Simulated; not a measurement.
# AlOs: from a guess to a relaxed structure, part 2 of 2

The task: take a trial cell of AlOs to zero force and stress.

DFT PBE, scalar-relativistic, plane waves, PAW. The steps go on from the part before.

## Step 5: Relaxation on the finer mesh

The end of the coarse run is made exact in the group found at a tolerance of 0.06 Å and reduced to its primitive cell.

input.yaml

```yaml
crystal:
  lattice:
    - [0.0, 3.0678501689, 3.0678501689]
    - [3.0678501689, 0.0, 3.0678501689]
    - [3.0678501689, 3.0678501689, 0.0]
  atoms:
    - { symbol: Al, position: [0.5, 0.5, 0.5] }
    - { symbol: Al, position: [0.75, 0.75, 0.75] }
    - { symbol: Os, position: [0.0, 0.0, 0.0] }
    - { symbol: Os, position: [0.25, 0.25, 0.25] }
basis:
  ecutwfc: 420
kpoints:
  mp_grid: { grid: [14, 14, 14] }
hamiltonian:
  xc: pbe
scf:
  occupations: { method: gaussian, width: 0.1 }
output:
  forces: true
  stress: true
  eigenvalues: true
  write_density: true
  write_potential: true
  elf: true
  volumetric_format: npy
relax:
  adjacent_minimum: "off"
  f_tol: 0.01
  max_steps: 80
  cell: { stress_tol: 0.05 }
```

On the command line:

```console
$ dft run input.yaml --threads 1 --pin off --max-ram 2048MiB --backend cpu --events-out ev --progress --plain --runs-dir out
```

The program printed:

```text
Warning: RAYON_NUM_THREADS=1 ignored (pool sized by the plan → 1); use --threads N
Engine: dft, aarch64-unknown-linux-gnu
Pseudopotentials: kind: paw
Pseudopotential: Al, paw, valence charge 3, recommended cutoff 420 eV (normal), Al.paw
Pseudopotential: Os, paw, valence charge 16, recommended cutoff 420 eV (normal), Os.paw
Functional definition: PBE
  parameter kappa = 0.804
  parameter beta = 0.06672455060314922
  exchange = pbe_x(kappa = kappa, mu = beta*pi^2/3)
  correlation = pbe_c(beta = beta)
Crystal: 4 atoms, lattice volume = 57.747 Å³
Basis set: ecut = 420 eV, 1139 PW (Γ), exchange–correlation on 60×60×60 points (8 copies of the dense FFT grid, shifted against one another)
Bands: 23, of which v1, the nominal top of the filled ones, is band 19 counted from 1 (18 counted from 0)
Symmetry: 48 space group operations
Space group: Fd-3m (ITA 227), of the structure as read, at distance tolerance 3.9e-5 Å
k-points: 104 of 2744
Non-local potential: Al, projectors of the file, l = 0: 2, l = 1: 2, l = 2: 1
Non-local potential: Os, projectors of the file, l = 0: 3, l = 1: 2, l = 2: 2, l = 3: 1
PAW form: soft (Blöchl's): semilocal exchange-correlation on the pseudo side does not see the compensation charge
PAW one-centre angular grid: Al, 110 points (default); XC on 64 Gauss nodes
PAW one-centre angular grid: Os, 590 points (default); XC on 64 Gauss nodes
Initial density: superposition of atomic densities (neutral atoms: chi_scale 0, normalization atom), corrected by the library's trained network
Initial wavefunctions: pseudopotential atomic-orbital guess
Functional: x = pbe(κ = 0.804, μ = 0.2195149727645171), c = pbe(β = 0.06672455060314922)
SCF iter   1: F=—  HF=-23843.814476 eV  |F-HF|=—  |Δ(HF+E_count)|=         —  Δρ=7.10e-3  dr2=1.68e-2  ethr=1.77e-3  ⟨swp⟩=5.2  Hψ=10137  notcnv=0
preconditioner: auto → Kerker (q_TF=auto, 2.544 Å⁻¹)  [metal: Δε(μ)=0.028 eV  Ē_g=5.772 eV  σ=0.100 eV  W_gap=0.16  n_scr=14 (ndim 8)  ℏωp=22.9 eV  f_vac=0.000  D(μ)=3.57/eV (n_scr^D=26)]
SCF iter   2: F=—  HF=-23843.813059 eV  |F-HF|=—  |Δ(HF+E_count)|=   1.42e-3  Δρ=4.07e-3  dr2=5.48e-3  ethr=4.43e-5  ⟨swp⟩=1.0  Hψ=3232  notcnv=0
SCF iter   3: F=—  HF=-23843.812214 eV  |F-HF|=—  |Δ(HF+E_count)|=   8.45e-4  Δρ=4.28e-4  dr2=7.03e-5  ethr=1.44e-5  ⟨swp⟩=2.0  Hψ=3381  notcnv=0
SCF iter   4: F=—  HF=-23843.812217 eV  |F-HF|=—  |Δ(HF+E_count)|=   2.75e-6  Δρ=8.71e-5  dr2=2.08e-6  ethr=1.85e-7  ⟨swp⟩=1.3  Hψ=2587  notcnv=0
iter 5 did not close the SCF: its close was put off for the readings that it lacked (scf_convergence_deferred on its scf_iter line)
SCF iter   5: F=-23843.812217 eV  HF=-23843.812217 eV  |F-HF|=2.29e-8  |Δ(HF+E_count)|=   3.39e-8  Δρ=1.02e-5  dr2=4.94e-8  ethr=5.46e-9  ⟨swp⟩=2.8  Hψ=3942  notcnv=0
SCF iter   6: F=-23843.812217 eV  HF=-23843.812217 eV  |F-HF|=7.79e-10  |Δ(HF+E_count)|=   1.55e-8  Δρ=1.59e-6  dr2=1.45e-9  ethr=1.30e-10  ⟨swp⟩=5.7  Hψ=13190  notcnv=0
SCF 1 converged in 6 iterations: F = -23843.812217 eV  dr2 = 1.45e-9
relax step   1: F+E_penalty+E_count = -23843.81221662 eV  Δ(F+E_penalty+E_count) = +0.000e0 eV  max|allowed force component| = 2.833e-17 eV/Å  Δτ_max = 0.0000 Å  P = -0.109 GPa  Ω = 57.747 Å³  (6 SCF iters, dr2 threshold 1.00e-7 eV, accepted)
Crystal: 4 atoms, lattice volume = 57.694 Å³
Initial density: handed on by an earlier stage of this run
Initial wavefunctions: those handed on with the density
iter 1 solved again at ethr=3.26e-9 eV; its pass at ethr=3.10e-3 eV (dr2=1.24e-6 eV) is discarded
SCF iter   1: F=—  HF=-23843.812235 eV  |F-HF|=—  |Δ(HF+E_count)|=         —  Δρ=4.75e-5  dr2=1.23e-6  ethr=3.26e-9  ⟨swp⟩=2.0  Hψ=11792  notcnv=0
preconditioner: auto → Kerker (q_TF=auto, 2.545 Å⁻¹)  [metal: Δε(μ)=0.007 eV  Ē_g=5.783 eV  σ=0.100 eV  W_gap=0.04  n_scr=14 (ndim 8)  ℏωp=22.9 eV  f_vac=0.000  D(μ)=3.59/eV (n_scr^D=26)]
SCF iter   2: F=—  HF=-23843.812244 eV  |F-HF|=—  |Δ(HF+E_count)|=   8.98e-6  Δρ=2.53e-5  dr2=2.77e-7  ethr=3.23e-9  ⟨swp⟩=2.0  Hψ=3154  notcnv=0
iter 3 did not close the SCF: its close was put off for the readings that it lacked (scf_convergence_deferred on its scf_iter line)
SCF iter   3: F=-23843.812244 eV  HF=-23843.812244 eV  |F-HF|=7.62e-9  |Δ(HF+E_count)|=   1.07e-7  Δρ=5.51e-6  dr2=1.62e-8  ethr=7.28e-10  ⟨swp⟩=2.0  Hψ=3162  notcnv=0
iter 4 did not close the SCF: its close was put off for the readings that it lacked (scf_convergence_deferred on its scf_iter line)
SCF iter   4: F=-23843.812244 eV  HF=-23843.812244 eV  |F-HF|=4.18e-10  |Δ(HF+E_count)|=   5.71e-9  Δρ=8.39e-7  dr2=5.72e-10  ethr=4.25e-11  ⟨swp⟩=2.0  Hψ=2679  notcnv=0
iter 5 did not close the SCF: its close was put off for the readings that it lacked (scf_convergence_deferred on its scf_iter line)
SCF iter   5: F=-23843.812244 eV  HF=-23843.812244 eV  |F-HF|=1.09e-11  |Δ(HF+E_count)|=  2.44e-10  Δρ=1.33e-7  dr2=8.78e-12  ethr=1.51e-12  ⟨swp⟩=2.0  Hψ=3296  notcnv=0
SCF iter   6: F=-23843.812244 eV  HF=-23843.812244 eV  |F-HF|=3.64e-12  |Δ(HF+E_count)|=  1.46e-11  Δρ=1.71e-8  dr2=1.11e-13  ethr=1.00e-12  ⟨swp⟩=3.3  Hψ=9133  notcnv=0
SCF 2 converged in 6 iterations: F = -23843.812244 eV  dr2 = 1.11e-13
relax step   2: F+E_penalty+E_count = -23843.81224350 eV  Δ(F+E_penalty+E_count) = -2.689e-5 eV  max|allowed force component| = 1.735e-16 eV/Å  Δτ_max = 0.0000 Å  P = +0.094 GPa  Ω = 57.694 Å³  energy of the carried Pulay correction = +2.447e-5 eV  (6 SCF iters, accepted)
Crystal: 4 atoms, lattice volume = 57.719 Å³
iter 1 solved again at ethr=7.06e-10 eV; its pass at ethr=3.10e-3 eV (dr2=2.68e-7 eV) is discarded
SCF iter   1: F=—  HF=-23843.812230 eV  |F-HF|=—  |Δ(HF+E_count)|=         —  Δρ=2.19e-5  dr2=2.67e-7  ethr=7.06e-10  ⟨swp⟩=2.0  Hψ=11792  notcnv=0
preconditioner: auto → Kerker (q_TF=auto, 2.545 Å⁻¹)  [metal: Δε(μ)=0.007 eV  Ē_g=5.780 eV  σ=0.100 eV  W_gap=0.04  n_scr=14 (ndim 8)  ℏωp=22.9 eV  f_vac=0.000  D(μ)=3.59/eV (n_scr^D=26)]
SCF iter   2: F=—  HF=-23843.812239 eV  |F-HF|=—  |Δ(HF+E_count)|=   9.31e-6  Δρ=1.16e-5  dr2=5.84e-8  ethr=7.02e-10  ⟨swp⟩=2.0  Hψ=3135  notcnv=0
iter 3 did not close the SCF: its close was put off for the readings that it lacked (scf_convergence_deferred on its scf_iter line)
SCF iter   3: F=-23843.812239 eV  HF=-23843.812239 eV  |F-HF|=1.43e-9  |Δ(HF+E_count)|=   2.23e-8  Δρ=2.46e-6  dr2=3.15e-9  ethr=1.54e-10  ⟨swp⟩=2.1  Hψ=3204  notcnv=0
iter 4 did not close the SCF: its close was put off for the readings that it lacked (scf_convergence_deferred on its scf_iter line)
SCF iter   4: F=-23843.812239 eV  HF=-23843.812239 eV  |F-HF|=8.73e-11  |Δ(HF+E_count)|=   1.05e-9  Δρ=3.76e-7  dr2=1.13e-10  ethr=8.29e-12  ⟨swp⟩=2.0  Hψ=2640  notcnv=0
iter 5 did not close the SCF: its close was put off for the readings that it lacked (scf_convergence_deferred on its scf_iter line)
SCF iter   5: F=-23843.812239 eV  HF=-23843.812239 eV  |F-HF|=1.46e-11  |Δ(HF+E_count)|=  4.37e-11  Δρ=6.47e-8  dr2=2.45e-12  ethr=1.00e-12  ⟨swp⟩=1.0  Hψ=2392  notcnv=0
SCF iter   6: F=-23843.812239 eV  HF=-23843.812239 eV  |F-HF|=1.09e-11  |Δ(HF+E_count)|=  7.28e-12  Δρ=8.90e-9  dr2=2.52e-14  ethr=1.00e-12  ⟨swp⟩=3.0  Hψ=8318  notcnv=0
SCF 3 converged in 6 iterations: F = -23843.812239 eV  dr2 = 2.52e-14
relax step   3: F+E_penalty+E_count = -23843.81223940 eV  Δ(F+E_penalty+E_count) = +4.105e-6 eV  max|allowed force component| = 2.220e-16 eV/Å  Δτ_max = 0.0000 Å  P = -0.000 GPa  Ω = 57.719 Å³  energy of the carried Pulay correction = +1.310e-5 eV  (6 SCF iters, accepted)
Initial wavefunctions: pseudopotential atomic-orbital guess (no wavefunctions were taken with the density)
iter 1 solved again at ethr=2.21e-8 eV; its pass at ethr=3.10e-3 eV (dr2=8.41e-6 eV) is discarded
SCF iter   1: F=—  HF=-23843.812215 eV  |F-HF|=—  |Δ(HF+E_count)|=         —  Δρ=1.36e-6  dr2=1.59e-10  ethr=2.21e-8  ⟨swp⟩=3.0  Hψ=16433  notcnv=0
eigensolver tolerance schedule: the retry pair's looser diagonalisation over-reported the residual by 52783.34 of it (diagonalisation noise at 0.60 of the residual, at the tolerance the schedule requests for it); recorded, not acted on — ethr = c·dr2/N_el stays at c = 1.0e-1
SCF iter   2: F=—  HF=-23843.812223 eV  |F-HF|=—  |Δ(HF+E_count)|=   8.41e-6  Δρ=7.05e-7  dr2=4.33e-11  ethr=1.00e-12  ⟨swp⟩=2.8  Hψ=4833  notcnv=0
iter 3 did not close the SCF: its close was put off for the readings that it lacked (scf_convergence_deferred on its scf_iter line)
SCF iter   3: F=-23843.812223 eV  HF=-23843.812223 eV  |F-HF|=1.09e-11  |Δ(HF+E_count)|=  2.55e-11  Δρ=6.77e-8  dr2=1.67e-12  ethr=1.00e-12  ⟨swp⟩=1.0  Hψ=2392  notcnv=0
iter 4 did not close the SCF: its close was put off for the readings that it lacked (scf_convergence_deferred on its scf_iter line)
SCF iter   4: F=-23843.812223 eV  HF=-23843.812223 eV  |F-HF|=1.82e-11  |Δ(HF+E_count)|=  7.28e-12  Δρ=2.61e-8  dr2=1.34e-13  ethr=1.00e-12  ⟨swp⟩=1.0  Hψ=2392  notcnv=0
iter 5 did not close the SCF: its close was put off for the readings that it lacked (scf_convergence_deferred on its scf_iter line)
SCF iter   5: F=-23843.812223 eV  HF=-23843.812223 eV  |F-HF|=1.46e-11  |Δ(HF+E_count)|=    0.00e0  Δρ=8.43e-9  dr2=1.79e-14  ethr=1.00e-12  ⟨swp⟩=1.0  Hψ=2392  notcnv=0
iter 6 did not close the SCF: its close was put off for the readings that it lacked (scf_convergence_deferred on its scf_iter line)
SCF iter   6: F=-23843.812223 eV  HF=-23843.812223 eV  |F-HF|=3.64e-12  |Δ(HF+E_count)|=  3.64e-12  Δρ=1.20e-9  dr2=8.86e-16  ethr=1.00e-12  ⟨swp⟩=1.0  Hψ=2392  notcnv=0
SCF iter   7: F=-23843.812223 eV  HF=-23843.812223 eV  |F-HF|=1.09e-11  |Δ(HF+E_count)|=  3.64e-12  Δρ=3.91e-10  dr2=6.31e-17  ethr=1.00e-12  ⟨swp⟩=1.7  Hψ=5686  notcnv=0
SCF 4 converged in 7 iterations: F = -23843.812223 eV  dr2 = 6.31e-17
relax step   4: F+E_penalty+E_count = -23843.81222317 eV  Δ(F+E_penalty+E_count) = +1.623e-5 eV  max|allowed force component| = 1.480e-16 eV/Å  Δτ_max = 0.0000 Å  P = -0.000 GPa  Ω = 57.719 Å³  stress off target by 5.02e-5 GPa  SCF on the basis re-selected at this cell (its energy is not comparable with the rows above)  (7 SCF iters)
basis re-selected at this cell: Δ(F+E_penalty+E_count) = +1.623e-5 eV, ΔP = +0.000 GPa vs the last step (what re-selecting the basis moved, of the pressure what is left beyond the Pulay correction that the steps carried, after the strain that the cell walked since its last selection, with what the two solves' SCF thresholds leave and, on support functions, any second-order correction that the steps lacked; it is no measure of the basis error at this ecutwfc). This SCF's stress stands 5.02e-5 GPa from its target on what of the cell is left free (relax.cell.stress_tol is 5.00e-2 GPa) and its largest allowed force component is 1.48e-16 eV/Å (relax.f_tol is 1.00e-2 eV/Å): within both
SCF converged after 7 iterations
Free energy (F): -23843.812223 eV
Harris-Foulkes:  -23843.812223 eV  (|F-HF|=1.09e-11)
Internal energy: -23843.794262 eV  (E = F + TS)
E sigma→0 (E₀):  -23843.803243 eV
Entropy (-TS):   -0.017961 eV (-4.490 meV/atom)
Fermi energy:    17.292217 eV
--- Per-component energies (eV) ---
  E_band       = -326.323825
  E_kinetic    = 1176.547388
  E_local      = -2908.439452  (includes V_loc(G=0)·N_el)
  E_nonlocal   = 16.023443
  E_hartree    = 1222.392747
  E_xc         = -614.502628
  E_vxc        = -628.106304  (∫ρ·V_xc dr)
  E_paw        = -18958.853652  (= ΣΔE_a)
  E_vpaw       = -427.134265  (= ΣTr[D̂ρ^β])
  E_aug_tail   = -0.000128  (compensation charges beyond the density's cutoff)
  E_ewald      = -3776.961980
  E_smearing   = -0.017961  (= −TS)
  E_closure    = 0.000000  (closes the sum)
  Σ components = -23843.812223   (vs F -23843.812223, Δ=0.00e0)
--- Forces (eV/Å), atoms counted from 1 ---
  atom   1  Al    -0.00000000    -0.00000000     0.00000000
  atom   2  Al     0.00000000     0.00000000     0.00000000
  atom   3  Os     0.00000000     0.00000000     0.00000000
  atom   4  Os    -0.00000000    -0.00000000    -0.00000000
  max |Σ_I F_I| component: 1.11e-16 eV/Å
--- Stress (GPa, compression-positive) ---
       -0.000050      -0.000000      -0.000000
        0.000000      -0.000050       0.000000
        0.000000       0.000000      -0.000050
  P = ⅓ Tr σ = -0.0001 GPa (-0.001 kbar)
--- Band table (eV; the first three rows and the last of 104) ---
  k-point 0: bands = ["-68.9628", "-68.8777", "-28.5669", "-28.5669", "-28.5669", "-28.2124", "-28.2124", "-28.2124", "5.7593", "12.5909", "12.5909", "12.7412", "12.7412", "12.7412", "13.9519", "13.9519", "13.9519", "17.9699", "17.9699", "19.6460", "19.7360", "19.7360", "19.7360"]
  k-point 1: bands = ["-68.9620", "-68.8785", "-28.5689", "-28.5689", "-28.5663", "-28.2133", "-28.2103", "-28.2103", "5.8331", "12.3882", "12.3882", "12.7059", "12.9902", "12.9902", "13.7484", "13.9427", "13.9427", "17.9534", "17.9534", "19.2953", "19.7869", "19.7869", "20.3247"]
  k-point 2: bands = ["-68.9597", "-68.8809", "-28.5743", "-28.5743", "-28.5645", "-28.2159", "-28.2049", "-28.2049", "6.0520", "12.1830", "12.1830", "12.5679", "13.2740", "13.3008", "13.3008", "13.9488", "13.9488", "17.8999", "17.8999", "19.1448", "19.9357", "19.9357", "20.7146"]
  k-point 103: bands = ["-68.9203", "-68.9203", "-28.6401", "-28.6401", "-28.3923", "-28.3923", "-28.1398", "-28.1398", "9.6385", "9.6385", "11.4078", "11.4078", "13.2252", "13.2252", "14.0278", "14.0278", "15.9538", "15.9538", "16.7781", "16.7781", "17.3394", "17.3394", "22.1469"]
--- Relaxed structure (3 steps of the walk, 3 accepted, 1 SCFs on fresh bases) ---
  F+E_penalty+E_count = -23843.81222317 eV   max|allowed force component| = 1.480e-16 eV/Å   (the final SCF, on the basis selected at the relaxed cell)
  cell:  # Å, volume = 57.7189 Å³
    - [-5.971139101049518e-35, 3.067345398876908, 3.067345398876908]
    - [3.067345398876908, -5.453640378958561e-35, 3.067345398876908]
    - [3.067345398876908, 3.067345398876908, -9.673245343700221e-35]
  atoms:
    - { symbol: Al, position: [0.5, 0.5, 0.5] }
    - { symbol: Al, position: [0.75, 0.75, 0.75] }
    - { symbol: Os, position: [-3.57621135441843e-36, -6.723277346306648e-36, -2.7587916162656474e-36] }
    - { symbol: Os, position: [0.25, 0.25, 0.25] }
```

Run time: 23 s. Hardware: 1 thread of Arm Neoverse V2, shared host; peak memory 0.41 GiB.

Step by step:

| step | energy from step 1 (eV/cell) | largest force component (eV/Å) | pressure (GPa) | volume (Å³) |
| --- | --- | --- | --- | --- |
| 1 | 0.0000 | 0.0000 | -0.11 | 57.75 |
| 2 | 0.0000 | 0.0000 | 0.09 | 57.69 |
| 3 | 0.0000 | 0.0000 | 0.00 | 57.72 |
| 4 | 0.0000 | 0.0000 | 0.00 | 57.72 |

Step 1 is the start. Step 4 repeats the geometry before it on a plane-wave basis chosen anew for that cell, so its energy need not be comparable with the rows above.

Lengths and angles in the start's conventional setting:

|  | before | after | change |
| --- | --- | --- | --- |
| a (Å) | 6.136 | 6.135 | 0.0 % |
| b (Å) | 6.136 | 6.135 | 0.0 % |
| c (Å) | 6.136 | 6.135 | 0.0 % |
| volume (Å³/atom) | 14.44 | 14.43 | 0.0 % |
| shortest distance (Å) | 2.657 | 2.656 | 0.0 % |
| space group (0.01 Å) | Fd-3m | Fd-3m | same |

Forces and stress were held to the start's 48 operations: a distortion of lower symmetry was not tested.

The maps below are laid out on this run's own conventional cell (a, b, c = 6.135, 6.135, 6.135 Å).

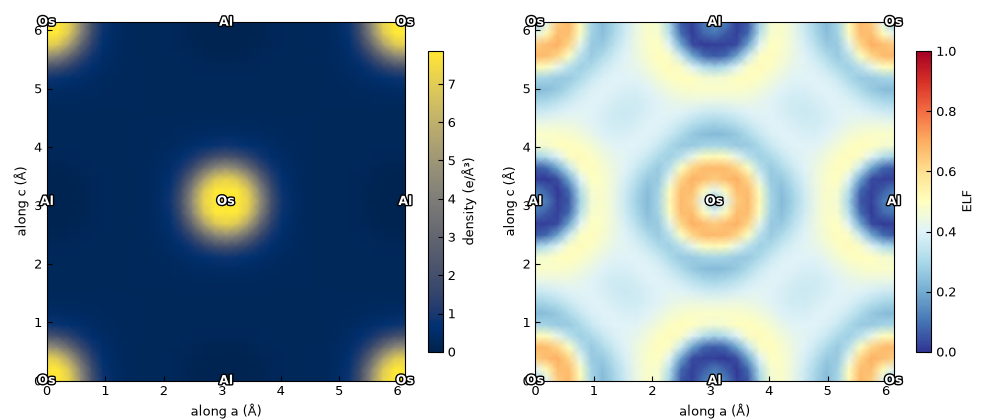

Density (left) and ELF (right) in a lattice plane of the grid's cell (edges 6.13 and 6.13 Å, at 0.000 of the third edge), which holds Al and Os. Only atoms in the plane are labelled. Both are smooth fields of the valence electrons: close to the nuclei they are not physical.

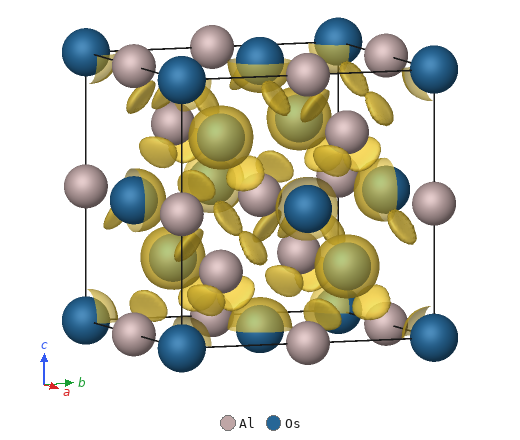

Surface of ELF = 0.56, drawn in one cell.

Outside the cores ELF peaks at 0.62 on the Al–Os line, 1.0 Å from Al.

## Step 6: Variant: hubbard.sites [{species: Os, l: d, u_eff: 8.0}], hubbard.double_counting fll, accuracy low, ecutwfc left out

input.yaml

```yaml
crystal:
  lattice:
    - [0.0, 3.0673453989, 3.0673453989]
    - [3.0673453989, 0.0, 3.0673453989]
    - [3.0673453989, 3.0673453989, 0.0]
  atoms:
    - { symbol: Al, position: [0.5, 0.5, 0.5] }
    - { symbol: Al, position: [0.75, 0.75, 0.75] }
    - { symbol: Os, position: [0.0, 0.0, 0.0] }
    - { symbol: Os, position: [0.25, 0.25, 0.25] }
kpoints:
  mp_grid: { grid: [14, 14, 14] }
hamiltonian:
  xc: pbe
  hubbard: { sites: [{ species: Os, l: d, u_eff: 8.0 }], double_counting: fll }
scf:
  occupations: { method: gaussian, width: 0.1 }
output:
  forces: true
  eigenvalues: true
  stress: true
accuracy: low
```

On the command line:

```console
$ dft run input.yaml --threads 1 --pin off --max-ram 2048MiB --backend cpu --events-out ev --progress --plain --runs-dir out
```

The program printed (excerpt; [...] marks lines left out):

```text
Warning: RAYON_NUM_THREADS=1 ignored (pool sized by the plan → 1); use --threads N
Al: projections on atomic orbitals take those of the free atom [Ne] 3s2 3p1, of charge +0.00 (hamiltonian.pseudopotentials.projection_atoms); the dataset's partial waves leave at most 3.3e-8 of an orbital's norm unspanned inside its sphere
[...]
  atom   2  Al     0.00000000    -0.00000000    -0.00000000
  atom   3  Os    -0.00000000    -0.00000000     0.00000000
  atom   4  Os     0.00000000     0.00000000     0.00000000
[...]
--- Stress (GPa, compression-positive) ---
       -2.475571       0.000000       0.000000
       -0.000000      -2.475571      -0.000000
        0.000000       0.000000      -2.475571
  P = ⅓ Tr σ = -2.4756 GPa (-24.756 kbar)
--- Band table (eV; the first three rows and the last of 104) ---
[... band rows left out ...]
[...]
Occupation matrices written to <dir>
```

Wall time 10 s (1 thread of Arm Neoverse V2, shared host); peak memory 0.47 GiB.

| run | ending | energy change | pressure (GPa) | gap (eV) | force (eV/Å) | cycles | time |
| --- | --- | --- | --- | --- | --- | --- | --- |
| step 5 | converged | 0 | 0.0 | 0.00 | 0.00 | - | 23 s |
| variant | converged | +3.95 eV/atom (U changed: no physical gain or loss) | -2.5 | 0.00 | 0.00 | 9 | 10 s |

Changing the Hubbard U moves the energy by +3.95 eV/atom, and the pressure goes from 0.0 to -2.5 GPa. The U term adds an energy of its own, so the shift says nothing about which run is better.

## Step 7: Results

What follows sums up all 2 parts. Changes of volume or cell count from the first structure of part 1.

```
                              quantity                                                                      value
symmetry at the end (tolerance 0.05 Å)                                                space group Fd-3m (No. 227)
                     conventional cell  a = 6.135 Å, b = 6.135 Å, c = 6.135 Å, α = 90.00°, β = 90.00°, γ = 90.00°
                                volume                                                              14.43 Å³/atom
              energy over the elements                                                              +0.07 eV/atom
                       gap on the mesh                                                               none (metal)
```

The space group Fd-3m (No. 227) is kept, and the volume per atom shrinks by 3.6 % from the first guess. The formation energy is positive, so the separate elements lie lower. No finished test with a distortion of lower symmetry is shown, so the end may be a saddle point. The runs treat Os without spin-orbit coupling. Other magnetic orders were not searched.
